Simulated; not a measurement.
**Single-point calculation of MgS**

- system: MgS (Fm-3m, 2 atoms in the cell)
- method: DFT PBEsol, scalar-relativistic, plane waves, PAW, no spin polarisation

The structure derives from an entry of the Crystallography Open Database. It belongs to a series of runs on one base structure; here: volume 17.395 Å³/atom.

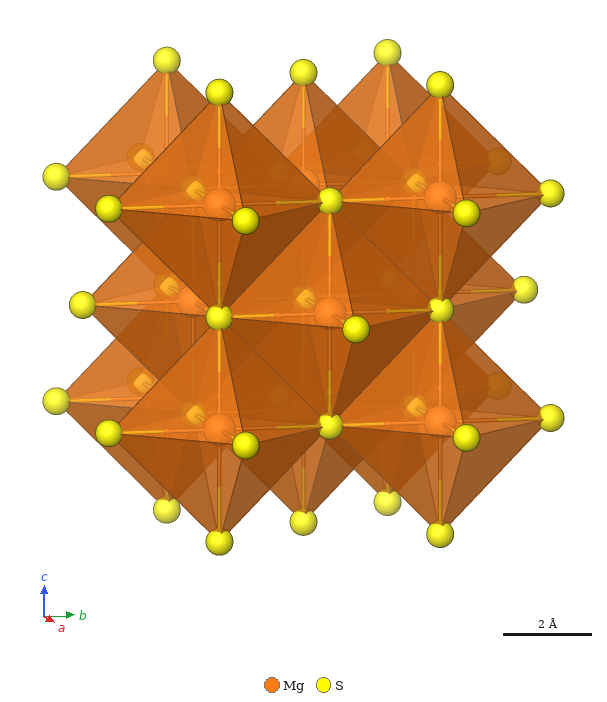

The structure as given in the input (polyhedral view of the cell 4 times as large as that of the calculation, set on its symmetry axes, seen slightly off an axis; polyhedra are completed across the faces of the cell).

## Input file
```yaml
crystal:
  lattice:
    - [0.0, 2.5910345937, 2.5910345937]
    - [2.5910345937, 0.0, 2.5910345937]
    - [2.5910345937, 2.5910345937, 0.0]
  atoms:
    - { symbol: Mg, position: [0.0, 0.0, 0.0] }
    - { symbol: S, position: [0.5, 0.5, 0.5] }
basis:
  ecutwfc: 420
  ecutrho_ratio: 4
kpoints:
  mp_grid: { grid: [12, 12, 12] }
hamiltonian:
  xc: pbesol
scf:
  occupations: { method: gaussian, width: 0.05 }
output:
  forces: true
  stress: true
  eigenvalues: true
```

Machine: 8 threads of Arm Neoverse V1, 24 GiB of memory available, shared host.

Launch command:
```bash
dft run input.yaml --threads 8 --pin off --max-ram 15360MiB --backend cpu --events-out ev --progress --plain --runs-dir out
```

## Output
```
Engine: dft, aarch64-unknown-linux-gnu
Pseudopotentials: kind: paw
Pseudopotential: Mg, paw, valence charge 10, recommended cutoff 420 eV (normal), Mg.paw
Pseudopotential: S, paw, valence charge 6, recommended cutoff 420 eV (normal), S.paw
Functional definition: PBEsol
  exchange = pbesol_x
  correlation = pbesol_c
Crystal: 2 atoms, lattice volume = 34.790 Å³
Basis set: ecut = 420 eV, 645 PW (Γ), exchange–correlation on 50×50×50 points (8 copies of the dense FFT grid, shifted against one another)
Bands: 12, of which v1, the nominal top of the filled ones, is band 8 counted from 1 (7 counted from 0)
Symmetry: 48 space group operations
Space group: Fm-3m (ITA 225), of the structure as read, at distance tolerance 3.3e-5 Å
k-points: 72 of 1728
Non-local potential: Mg, projectors of the file, l = 0: 3, l = 1: 2, l = 2: 1
Non-local potential: S, projectors of the file, l = 0: 2, l = 1: 2, l = 2: 2
PAW form: soft (Blöchl's): semilocal exchange-correlation on the pseudo side does not see the compensation charge
PAW frozen core: Mg, regenerated for the run's functional, and the local potential with it (the file was generated under x = pbe(κ = 0.804, μ = 0.2195149727645171), c = pbe(β = 0.06672455060314922))
PAW frozen core: S, regenerated for the run's functional, and the local potential with it (the file was generated under x = pbe(κ = 0.804, μ = 0.2195149727645171), c = pbe(β = 0.06672455060314922))
PAW one-centre angular grid: Mg, 110 points (default); XC on 64 Gauss nodes
PAW one-centre angular grid: S, 110 points (default); XC on 64 Gauss nodes
Initial density: superposition of atomic densities (neutral atoms: chi_scale 0, normalization atom), corrected by the library's trained network
Initial wavefunctions: pseudopotential atomic-orbital guess
Functional: x = pbesol(κ = 0.804, μ = 0.12345679012345678), c = pbesol(β = 0.046)
SCF iter   1: F=—  HF=-2799.920873 eV  |F-HF|=—  |Δ(HF+E_count)|=         —  Δρ=3.78e-3  dr2=6.81e-3  ethr=1.77e-3  ⟨swp⟩=6.2  Hψ=5184  notcnv=0
preconditioner: auto → none  [insulator: Δε(μ)=2.662 eV  Ē_g=11.713 eV  σ=0.050 eV  W_gap=1.00  n_scr=8 (ndim 8)  ℏωp=17.8 eV  f_vac=0.000  D(μ)=0.00/eV (n_scr^D=0)  ε∞_Penn≈3.3]
SCF iter   2: F=—  HF=-2799.917900 eV  |F-HF|=—  |Δ(HF+E_count)|=   2.97e-3  Δρ=1.20e-3  dr2=3.84e-4  ethr=4.26e-5  ⟨swp⟩=2.1  Hψ=1841  notcnv=0
SCF iter   3: F=—  HF=-2799.917890 eV  |F-HF|=—  |Δ(HF+E_count)|=   9.43e-6  Δρ=3.56e-4  dr2=2.27e-5  ethr=2.40e-6  ⟨swp⟩=2.3  Hψ=1448  notcnv=0
SCF iter   4: F=—  HF=-2799.917909 eV  |F-HF|=—  |Δ(HF+E_count)|=   1.83e-5  Δρ=4.99e-5  dr2=1.11e-6  ethr=1.42e-7  ⟨swp⟩=1.9  Hψ=1132  notcnv=0
iter 5 did not close the SCF: its close was put off for the readings that it lacked (scf_convergence_deferred on its scf_iter line)
SCF iter   5: F=-2799.917908 eV  HF=-2799.917909 eV  |F-HF|=2.02e-8  |Δ(HF+E_count)|=   9.01e-8  Δρ=8.27e-6  dr2=2.88e-8  ethr=6.94e-9  ⟨swp⟩=2.0  Hψ=1128  notcnv=0
SCF iter   6: F=-2799.917908 eV  HF=-2799.917908 eV  |F-HF|=6.14e-9  |Δ(HF+E_count)|=   5.52e-9  Δρ=3.68e-6  dr2=8.31e-9  ethr=1.80e-10  ⟨swp⟩=2.0  Hψ=2784  notcnv=0
SCF 1 converged in 6 iterations: F = -2799.917908 eV  dr2 = 8.31e-9
  greatest PAW one-centre occupation: 1.000 electrons in one spin orbital (limit 2), on the Mg atom at site 0 (counted from 0), in its partial waves of l = 0
SCF converged after 6 iterations
Free energy (F): -2799.917908 eV
Harris-Foulkes:  -2799.917908 eV  (|F-HF|=6.14e-9)
Internal energy: -2799.917908 eV  (E = F + TS)
E sigma→0 (E₀):  -2799.917908 eV
Fermi energy:    7.840259 eV
--- Per-component energies (eV) ---
  E_band       = -328.635260
  E_kinetic    = 185.155028
  E_local      = -1659.569637  (includes V_loc(G=0)·N_el)
  E_nonlocal   = 124.265481
  E_hartree    = 590.240263
  E_xc         = -126.441119
  E_vxc        = -126.746725  (∫ρ·V_xc dr)
  E_paw        = -865.672536  (= ΣΔE_a)
  E_vpaw       = -32.219842  (= ΣTr[D̂ρ^β])
  E_aug_tail   = -0.000003  (compensation charges beyond the density's cutoff)
  E_ewald      = -1048.016198
  E_core_change = 0.120812  (= ΣΔE_core)
  E_smearing   = -0.000000  (= −TS)
  E_closure    = -0.000000  (closes the sum)
  Σ components = -2799.917908   (vs F -2799.917908, Δ=0.00e0)
--- Forces (eV/Å), atoms counted from 1 ---
  atom   1  Mg    -0.00000000     0.00000000     0.00000000
  atom   2  S      0.00000000    -0.00000000    -0.00000000
  max |Σ_I F_I| component: 3.80e-30 eV/Å
--- Stress (GPa, compression-positive) ---
       -0.003561      -0.000000       0.000000
       -0.000000      -0.003561      -0.000000
       -0.000000      -0.000000      -0.003561
  P = ⅓ Tr σ = -0.0036 GPa (-0.036 kbar)
--- Band table (eV; the first three rows and the last of 72) ---
  k-point 0: bands = ["-67.8180", "-34.7585", "-34.7585", "-34.7585", "-6.2744", "6.4769", "6.4769", "6.4769", "10.1667", "14.2824", "14.2824", "14.2824"]
  k-point 1: bands = ["-67.8180", "-34.7590", "-34.7585", "-34.7585", "-6.2040", "5.9328", "6.4279", "6.4279", "10.6082", "14.0798", "14.4214", "14.4214"]
  k-point 2: bands = ["-67.8179", "-34.7603", "-34.7587", "-34.7587", "-6.0009", "4.8064", "6.3012", "6.3012", "11.2503", "14.0166", "14.5633", "14.5633"]
  k-point 71: bands = ["-67.8175", "-34.7631", "-34.7631", "-34.7613", "-4.4814", "3.1481", "3.1481", "4.0520", "11.7228", "14.3083", "14.3083", "14.4827"]
```

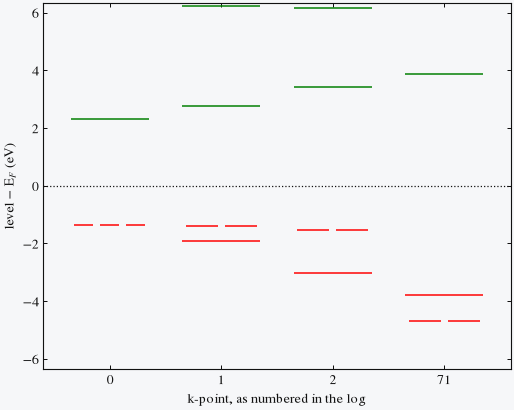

Kohn–Sham levels near the Fermi level (dotted) at the few k-points that the log prints; levels within 0.02 eV of each other stand side by side. Among these points the highest filled and lowest empty levels are 3.69 eV apart; the gap on the full mesh, 2.73 eV, has an edge at a point that isn't printed.

## Key numbers

```tsv
quantity	value
outcome	converged
space group (tolerance 0.01 Å)	Fm-3m (225)
electrons treated	16
free energy	−2799.9179 eV
Fermi energy	7.840 eV
gap on the k-point mesh	2.73 eV
pressure	0.00 GPa
largest force (length of the vector)	under 0.001 eV/Å
peak memory	0.31 GiB
```

Cost: the PBEsol single point behind this (2 atoms in its input) took 0.41 s of wall time on 8 threads of Arm Neoverse V1. The machine was shared, so the time is rough. The program was a development build.
